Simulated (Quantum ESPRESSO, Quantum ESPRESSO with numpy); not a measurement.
# What limits the mobility in CaO (Lime)

Estimate the carrier mobilities of CaO (Lime) from masses, dielectric constants, phonons and deformation potentials.

Calculated with Quantum ESPRESSO 7.5; DFT PBE, scalar-relativistic, plane waves, PseudoDojo norm-conserving pseudopotentials, table sr-pbe-0.4.1-standard.

## Step 1: The starting structure

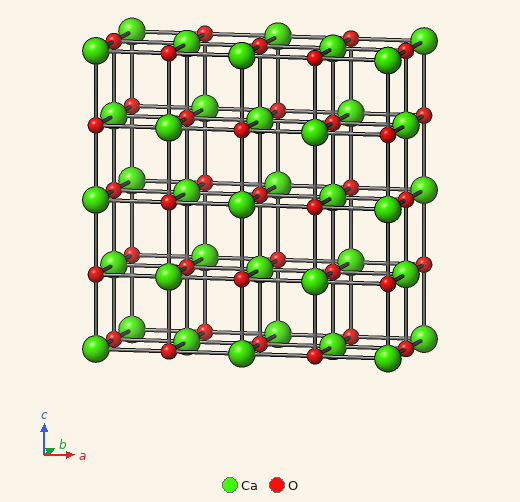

The starting structure, seen slightly off an axis (calcium green, oxygen red). 2×1×2 cells are drawn. This picture shows the conventional cell, with its axes. Some periodic images of atoms are drawn too.

## Step 2: Ground state

The self-consistent density of the unstrained cell, on which its band runs build.

scf.in reads:

```
&CONTROL
  calculation = 'scf'
  prefix      = 'x'
  outdir      = './tmp'
  pseudo_dir  = './pseudo'
  tprnfor     = .true.
  tstress     = .true.
/
&SYSTEM
  ibrav       = 0
  nat         = 2
  ntyp        = 2
  ecutwfc     = 84.0
  occupations = 'fixed'
  nbnd        = 10
/
&ELECTRONS
  conv_thr         = 1.0d-12
  mixing_beta      = 0.7
  electron_maxstep = 100
/
ATOMIC_SPECIES
 Ca     40.0780  Ca.upf
 O      15.9990  O.upf
CELL_PARAMETERS angstrom
     0.000000000    2.406500000    2.406500000
     2.406500000    0.000000000    2.406500000
     2.406500000    2.406500000    0.000000000
ATOMIC_POSITIONS crystal
 Ca     0.000000000   0.000000000   0.000000000
 O      0.500000000   0.500000000   0.500000000
K_POINTS automatic
 8 8 8 0 0 0
```

On the command line:

```bash
OMP_NUM_THREADS=1 mpirun -n 4 pw.x -nk 4 -in scf.in > scf.out
```

The program printed:

```text
Program PWSCF v.7.5

     This program is part of the open-source Quantum ESPRESSO suite
     for quantum simulation of materials; please cite
         "P. Giannozzi et al., J. Phys.:Condens. Matter 21 395502 (2009);
         "P. Giannozzi et al., J. Phys.:Condens. Matter 29 465901 (2017);
         "P. Giannozzi et al., J. Chem. Phys. 152 154105 (2020);
     in publications or presentations arising from this work. More details at

     Message from routine setup:
[...]
Total force =     0.000000     Total SCF correction =     0.000000

     Computing stress (Cartesian axis) and pressure

          total   stress  (Ry/bohr**3)                   (kbar)     P=        8.88
   0.00006035  -0.00000000   0.00000000            8.88       -0.00        0.00
  -0.00000000   0.00006035   0.00000000           -0.00        8.88        0.00
   0.00000000   0.00000000   0.00006035            0.00        0.00        8.88

     Writing all to output data dir ./tmp/x.save/ :
     XML data file, charge density, pseudopotentials, collected wavefunctions

   JOB DONE.
[key lines of the parts left out:]
!    total energy              =    -110.77446014 Ry
convergence has been achieved in  13 iterations
```

The job ended after 6.5 s (4 MPI ranks of Arm Neoverse V1, shared host; peak memory 0.08 GiB).

Numbers from this step:

```yaml
free_energy: -1507.1633 eV
energy_per_atom: -753.5817 eV
volume_per_atom: 13.94 Å³
pressure: 0.8880 GPa
gap_on_the_ground_state_mesh: 3.662 eV
```

At this level the gap is 3.66 eV on the k-mesh of the self-consistent run, which can miss the band edges.

## Step 3: Effective masses

Central differences along 13 directions give the curvature at each extremum. Two step lengths are used, which the caption names.

bands.in reads:

```
&CONTROL
  verbosity = 'high'
  calculation = 'bands'
  prefix      = 'x'
  outdir      = './tmp'
  pseudo_dir  = './pseudo'
/
&SYSTEM
  nbnd = 16
  ibrav       = 0
  nat         = 2
  ntyp        = 2
  ecutwfc     = 84.0
  occupations = 'fixed'
/
&ELECTRONS
  diago_full_acc = .true.
  diago_thr_init = 1.0d-9
  conv_thr         = 1.0d-12
  mixing_beta      = 0.7
  electron_maxstep = 100
/
ATOMIC_SPECIES
 Ca     40.0780  Ca.upf
 O      15.9990  O.upf
CELL_PARAMETERS angstrom
     0.000000000    2.406500000    2.406500000
     2.406500000    0.000000000    2.406500000
     2.406500000    2.406500000    0.000000000
ATOMIC_POSITIONS crystal
 Ca     0.000000000   0.000000000   0.000000000
 O      0.500000000   0.500000000   0.500000000
K_POINTS crystal
 159
   0.000000000 -0.500000000 -0.500000000 1
   0.000000000 -0.484679745 -0.484679745 1
   0.015320255 -0.500000000 -0.484679745 1
   0.015320255 -0.484679745 -0.500000000 1
   0.010833056 -0.489166944 -0.478333888 1
  -0.010833056 -0.489166944 -0.500000000 1
   0.010833056 -0.478333888 -0.489166944 1
  -0.010833056 -0.500000000 -0.489166944 1
      [... 151 more points cut here ...]
```

On the command line:

```bash
OMP_NUM_THREADS=1 mpirun -n 4 pw.x -nk 4 -in bands.in > bands.out
```

The program printed:

```text
[banner, memory and clock lines left out]
Program PWSCF v.7.5

     Atomic positions and unit cell read from directory:
     ./tmp/x.save/

     Message from routine setup:
     using ibrav=0 with symmetry is DISCOURAGED, use correct ibrav instead

     G-vector sticks info

     bravais-lattice index     =            0
     lattice parameter (alat)  =       6.4313  a.u.
     unit-cell volume          =     188.0980 (a.u.)^3
     number of atoms/cell      =            2
     number of atomic types    =            2
     number of electrons       =        16.00
[...]
k =-0.6854-0.0000 0.0000 (  2450 PWs)   bands (ev):

   -29.7990 -11.2776 -10.9111 -10.9111  -7.4783   6.4405   7.3714   7.3714
[...]
k =-0.7071 0.0217 0.0000 (  2450 PWs)   bands (ev):

[...]
k =-0.7071 0.0000 0.0217 (  2450 PWs)   bands (ev):

[...]
[... levels at further points cut ...]
          k =-0.6821-0.0250-0.0250 (  2452 PWs)   bands (ev):

   -29.7991 -11.2757 -10.9195 -10.9096  -7.4680   6.4403   7.3435   7.3608
    11.4498  15.7790  16.6305  17.1718  17.2248  19.0088  21.2171  25.4365

     XML data file, pseudopotentials, collected wavefunctions
```

It took 19 s on 4 MPI ranks; peak memory 0.08 GiB.

This step gave:

- gap: 3.662 eV
- least direct gap at the extrema: 4.036 eV

Principal masses from central differences at 0.008 and 0.03 1/Å; none where several bands meet, where no mass tensor could be fitted or where the gap at the point is too small for a parabola; 0.04 and 0.08 1/Å away from Γ, extrapolated to zero step, since the plane-wave count jumps with k. Band extrema:

| band | point | k1 | k2 | k3 | valleys in the zone | degeneracy | E - E_VBM (eV) | direct gap there (eV) | m1 (m_e) | m2 (m_e) | m3 (m_e) | DOS mass of one valley (m_e) | conductivity mass (m_e) | non-parabolicity (1/eV) |
| --- | --- | --- | --- | --- | --- | --- | --- | --- | --- | --- | --- | --- | --- | --- |
| conduction | X | 0 | 0.5 | 0.5 | 3 | 1 | 3.662 | 4.036 | 0.44 | 0.44 | 1.42 | 0.651 | 0.572 | - |
| valence | Γ | 0 | 0 | 0 | 1 | 3 | 0 | 4.715 | - | - | - | - | - | - |
| valence | X | 0 | 0.5 | 0.5 | 3 | 2 | -0.3739 | 4.036 | - | - | - | - | - | - |

The refined gap is 3.662 eV, within a few meV of the value on the ground-state mesh. The valence top is threefold here, which spin–orbit coupling would split.

## Step 4: Deformation potentials

Levels of different cells share no zero. Differences between bands need none; single edges are taken against the potential at the nuclei and a deep semicore band.

This step: DFT PBE, scalar-relativistic, plane waves, PseudoDojo norm-conserving pseudopotentials, table sr-pbe-0.4.1-standard (Quantum ESPRESSO with numpy post-processing).

Numbers from this step:

```yaml
bulk_modulus: 109.7 GPa
conduction_volume_potential: 4.8 eV, from the deepest semicore band
valence_volume_potential: 4.593 eV, from the deepest semicore band
c11: 210.6 GPa
c12: 59 GPa
c44: 76.2 GPa
shear_deformation_potential_b: -0.778 eV (Bir-Pikus, valence band at Γ)
shear_deformation_potential_d: -1.943 eV (Bir-Pikus, valence band at Γ)
u_of_the_x_valleys: 3.158 eV, Herring-Vogt Xi_u of that conduction valley
effective_acoustic_potentials: 5.25, 5.29 eV, electrons and holes, as the scattering model takes them: the volume part, with a shear part where a uniaxial potential or b and d were obtained; below cubic symmetry the r.m.s. over the strain directions that were run, each counted once
volume_deformation_potential_of_the_gap: 0.207 eV, dE_gap/dlnV
pressure_coefficient_of_the_gap: -1.9 meV/GPa
```

Central differences at +-0.01; hydro per unit volume strain; trig: xy = yz = xz; mean over a degenerate set; potential at the nuclei: smooth potential under a Gaussian of 0.2 Å, mean over atoms; neither reference gives absolute potentials. Deformation, by row:

| strain | band | point | kx (Å⁻¹) | ky (Å⁻¹) | kz (Å⁻¹) | dE/d(strain), from the electrostatic potential at the nuclei (eV) | the same from the deepest semicore band (eV) | lowest branch less the mean (eV) | highest branch less the mean (eV) |
| --- | --- | --- | --- | --- | --- | --- | --- | --- | --- |
| hydro | conduction | X | -1.305 | 0 | 0 | 3.38 | 4.8 | - | - |
| hydro | valence | Γ | 0 | 0 | 0 | 3.173 | 4.593 | 0 | 0 |
| zz | conduction | X | -1.305 | 0 | 0 | 2.319 | 3.748 | - | - |
| zz | conduction | X | 0 | 0 | -1.305 | 5.477 | 6.906 | - | - |
| zz | valence | Γ | 0 | 0 | 0 | 3.176 | 4.605 | -1.556 | 0.778 |
| trig | conduction | X | -1.305 | 0 | 0 | -0.037 | -0.033 | - | - |
| trig | valence | Γ | 0 | 0 | 0 | 0.011 | 0.015 | -6.731 | 3.366 |

One per cent more volume, by uniform scaling, moves the gap of 3.66 eV by +2 meV.

## Step 5: Zone-centre phonons and dielectric response

Polar scattering is set by the two dielectric constants and the longitudinal optical modes, which linear response at the zone centre gives.

This step: DFT PBE, scalar-relativistic, plane waves, PseudoDojo norm-conserving pseudopotentials, table sr-pbe-0.4.1-standard (Quantum ESPRESSO 7.5).

ph.in reads:

```
phonons
&INPUTPH
  prefix = 'x'
  outdir = './tmp'
  fildyn = 'g.dyn'
  tr2_ph = 1.0d-16
  epsil  = .true.
/
0.000000000 0.000000000 0.000000000
```

scf.in is that of step 2.

On the command line:

```bash
OMP_NUM_THREADS=1 mpirun -n 4 ph.x -nk 4 -in ph.in > ph.out
```

The program printed:

```text
[banner, memory and clock lines left out]
Program PHONON v.7.5

     ./tmp/x.save/

     IMPORTANT: XC functional enforced from input :
     Exchange-correlation= PBE
                           (   1   4   3   4   0   0   0)
     Any further DFT definition will be discarded
     Please, verify this is what you really want

     G-vector sticks info

     Reading collected, re-writing distributed wavefunctions in ./tmp/

     Number and degeneracy of irreps per q-point
       N         xq(1)         xq(2)         xq(3)   N irreps
[...]
freq (    1) =       0.238220 [THz] =       7.946178 [cm-1]
     freq (    2) =       0.238220 [THz] =       7.946178 [cm-1]
     freq (    3) =       0.238220 [THz] =       7.946178 [cm-1]
     freq (    4) =       7.844837 [THz] =     261.675601 [cm-1]
     freq (    5) =       7.844837 [THz] =     261.675601 [cm-1]
     freq (    6) =       7.844837 [THz] =     261.675601 [cm-1]
 **************************************************************************

     Mode symmetry, O_h (m-3m)  point group:

     freq (   1-   3) =          7.9  [cm-1]   --> T_1u G_15  G_4- I
     freq (   4-   6) =        261.7  [cm-1]   --> T_1u G_15  G_4- I
```

It took 82 s on 4 MPI ranks; peak memory 0.4 GiB; 5.5 min of CPU time.

Numbers from this step:

```
Γ frequencies : 7.95, 7.95, 7.95, 261.7, 261.7, 261.7 cm⁻¹ (negative: imaginary), no sum rule, no LO-TO term
Γ symmetry    : T_1u G_15 G_4- I, T_1u G_15 G_4- I, T_1u G_15 G_4- I, T_1u G_15 G_4- I, T_1u G_15 G_4- I, T_1u G_15 G_4- I
```

ε∞:

```
3.78 0.00 0.00
0.00 3.78 0.00
0.00 0.00 3.78
```

Born charge (rows field, columns displacement), before the sum rule (e), principal values of the symmetric part by kind of site:

| atom | atoms with these values | low | middle | high | mean |
| --- | --- | --- | --- | --- | --- |
| Ca1 | 1 | 2.36 | 2.36 | 2.36 | 2.36 |
| O2 | 1 | -2.36 | -2.36 | -2.36 | -2.36 |

In full for Ca1:

```
2.36 0.00 0.00
0.00 2.36 0.00
0.00 0.00 2.36
```

Normalised displacements of the dynamical-matrix file; no sum rule. The modes at Γ (shares of kinetic energy by element, %):

| mode | frequency (cm⁻¹) | symmetry | Ca % | O % |
| --- | --- | --- | --- | --- |
| 1 | 7.9 | T_1u G_15 G_4- I | 72 | 28 |
| 2 | 7.9 | T_1u G_15 G_4- I | 72 | 28 |
| 3 | 7.9 | T_1u G_15 G_4- I | 72 | 28 |
| 4 | 261.7 | T_1u G_15 G_4- I | 28 | 72 |
| 5 | 261.7 | T_1u G_15 G_4- I | 28 | 72 |
| 6 | 261.7 | T_1u G_15 G_4- I | 28 | 72 |

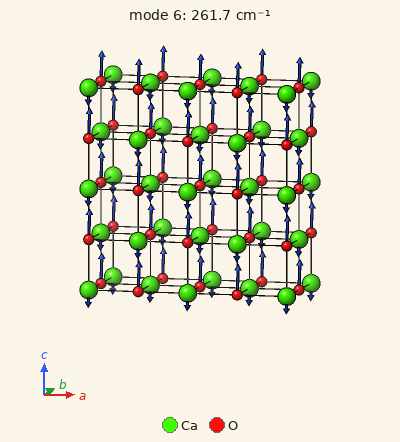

Displacement patterns of mode 6 at Γ; arrows are exaggerated. 2×1×2 conventional cells are drawn. Some periodic images of atoms are drawn too.

## Step 6: dynmat.x

The dynamical matrix is diagonalised with the sum rule, and the modes' dipoles give the ionic part of the static constant.

dynmat.in reads:

```
&INPUT
  fildyn = 'g.dyn'
  asr    = 'simple'
  fileig = 'dynmat.eig'
  lperm  = .true.
/
```

On the command line:

```bash
dynmat.x -in dynmat.in > dynmat.out
```

The program printed:

```text
[banner, memory and clock lines left out]
Program DYNMAT v.7.5

     Reading Dynamical Matrix from file g.dyn
     ...Force constants read
     ...epsilon and Z* read
     A direction for q was not specified:TO-LO splitting will be absent

     Polarizability (A^3 units)
     multiply by 0.519455 for Clausius-Mossotti correction
         6.155798    0.000000    0.000000
         0.000000    6.155798   -0.000000
         0.000000   -0.000000    6.155798

     IR activities are in (D/A)^2/amu units

# mode   [cm-1]    [THz]      IR
    1     -0.00   -0.0000    0.0000
    2     -0.00   -0.0000    0.0000
    3     -0.00   -0.0000    0.0000
    4    261.39    7.8364   11.2053
    5    261.39    7.8364   11.2053
    6    261.39    7.8364   11.2053

Electronic dielectric permittivity tensor (relative, adimensional)
[...]
... with zone-center polar mode contributions
[...]
0.000000   16.323924    0.000000
         0.000000    0.000000   16.323924
```

Run time: 0.46 s. Hardware: 1 thread; peak memory 0.4 GiB.

Numbers from this step:

```
frequencies : 0, 0, 0, 261.4, 261.4, 261.4 cm⁻¹
```

Unit eigenvectors of the mass-weighted matrix after the sum rule; no LO-TO term. Modes at Γ, with each element's share of the kinetic energy:

| mode | frequency (cm⁻¹) | symmetry | Ca % | O % |
| --- | --- | --- | --- | --- |
| 1 | 0.0 | T_1u G_15 G_4- I | 71 | 29 |
| 2 | 0.0 | T_1u G_15 G_4- I | 71 | 29 |
| 3 | 0.0 | T_1u G_15 G_4- I | 71 | 29 |
| 4 | 261.4 | T_1u G_15 G_4- I | 29 | 71 |
| 5 | 261.4 | T_1u G_15 G_4- I | 29 | 71 |
| 6 | 261.4 | T_1u G_15 G_4- I | 29 | 71 |

Each mode apart, no LO-TO term. Infrared lines, with heights relative to the strongest:

| position (cm⁻¹) | lines merged | label | IR intensity, relative |
| --- | --- | --- | --- |
| 261 | 3 | T_1u G_15 G_4- I | 100 |

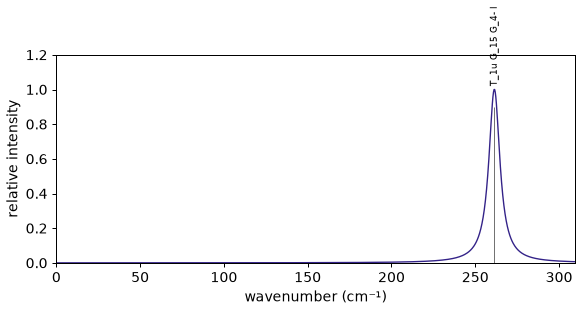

The infrared spectrum, broadened with Lorentzians of width 8 cm⁻¹; bars mark the lines.

ε₀ (ions relaxed, fixed cell):

```
16.32  0.00  0.00
 0.00 16.32  0.00
 0.00  0.00 16.32
```

## Step 7: Zone-centre modes with the field of longitudinal waves

dynmat.in reads:

```
&INPUT
  fildyn = 'g.dyn'
  asr    = 'simple'
  fileig = 'dynmat.eig'
  q(1)   = 1.0
  q(2)   = 0.0
  q(3)   = 0.0
/
```

On the command line:

```bash
dynmat.x -in dynmat.in > dynmat.out
```

The program printed:

```text
[banner, memory and clock lines left out]
Program DYNMAT v.7.5

     Reading Dynamical Matrix from file g.dyn
     ...Force constants read
     ...epsilon and Z* read

     Polarizability (A^3 units)
     multiply by 0.519455 for Clausius-Mossotti correction
         6.155798    0.000000    0.000000
         0.000000    6.155798   -0.000000
         0.000000   -0.000000    6.155798

     IR activities are in (D/A)^2/amu units

# mode   [cm-1]    [THz]      IR
    1     -0.00   -0.0000    0.0000
    2     -0.00   -0.0000    0.0000
    3      0.00    0.0000    0.0000
    4    261.39    7.8364   11.2053
    5    261.39    7.8364   11.2053
    6    543.54   16.2950   11.2053
```

Wall time 0.46 s (1 thread); peak memory 0.4 GiB.

Numbers from this step:

```yaml
frequencies: 0, 0, 0, 261.4, 261.4, 543.5 cm⁻¹
```

[end of part 1 of 2]

[Launcher and loader lines and one remark on files are left out of these logs.]

[Logs are printed without paths, hosts, clocks, repeated set-up lines and the standing remarks that a program may print on its own settings, such as how far it seeks lower states.]

[Hosts, paths, dates, database ids (printed as entryN), source tags and the programs' standing remarks are cut or masked in the printed files.]
